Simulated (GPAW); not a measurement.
# CaS: reflectivity and absorption

Oldhamite (CaS) in the cubic space group Fm3̄m, with a = 5.686 Å. The run used LDA in GPAW, in the random-phase approximation with local fields, on a mesh of 16 × 16 × 16 k-points, with Lorentzian lines of 0.20 eV full width, widened afterwards by a Gaussian of 0.36 eV to dampen the ripples of the k-mesh. The curves follow from the dielectric function.

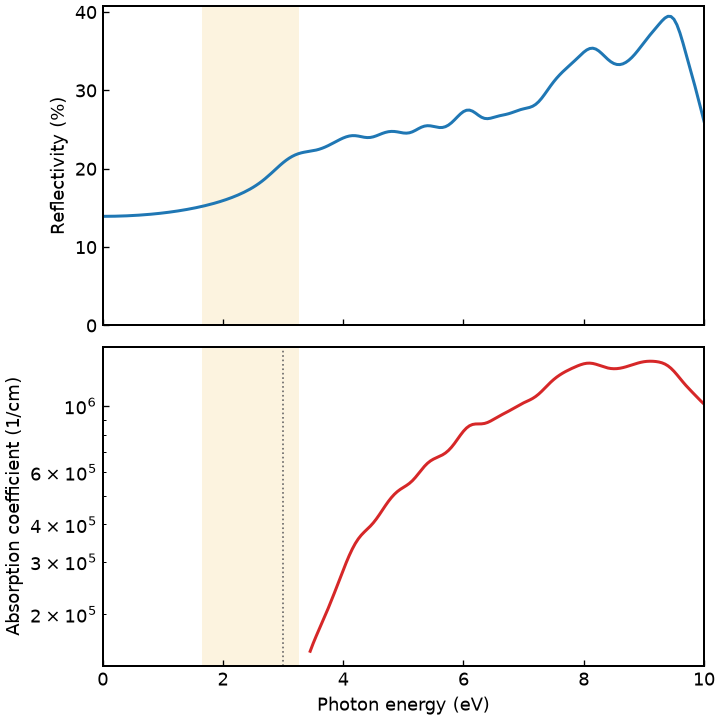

At normal incidence a surface in air reflects 15.9 % of light of 2.0 eV. In the range shown reflectivity peaks at 9.4 eV with 39 %. The dotted line marks the smallest vertical gap on the mesh, 2.99 eV. The absorption curve is drawn from 3.4 eV on, since nearer the gap the width of the lines shapes it. At 4.0 eV the coefficient is 280000 per cm, so the intensity falls to 1/e within 35.6 nm. Visible light is shaded.

Weak waves in the curves can still stem from the k-mesh. Excitons are missing, so measured absorption is stronger near its onset. The smallest gap of all, 2.16 eV on the mesh, is indirect; the weak absorption that sets in there needs phonons and is missing here. LDA as a rule gives too small gaps, so direct absorption probably starts at a higher energy in the real crystal.

Unless a measurement is named, the values are calculated.

Wall times in the study that this comes from, which may hold more runs than are used here (GPAW, LDA, CaS, 2 atoms, cutoff 450 eV), all on 1 thread of AMD EPYC 9R45 (Zen 5), shared host:

| run | k-mesh | local-field cutoff | wall time |
| --- | --- | --- | --- |
| SCF | 7×7×7 | – | 2 s |
| states at fixed density | 16×16×16 | – | 27 s |
| dielectric function | 16×16×16 | 60 eV | 3.9 s |

Each time is that of one step. Some steps read the files of earlier runs, which need not all be listed here.
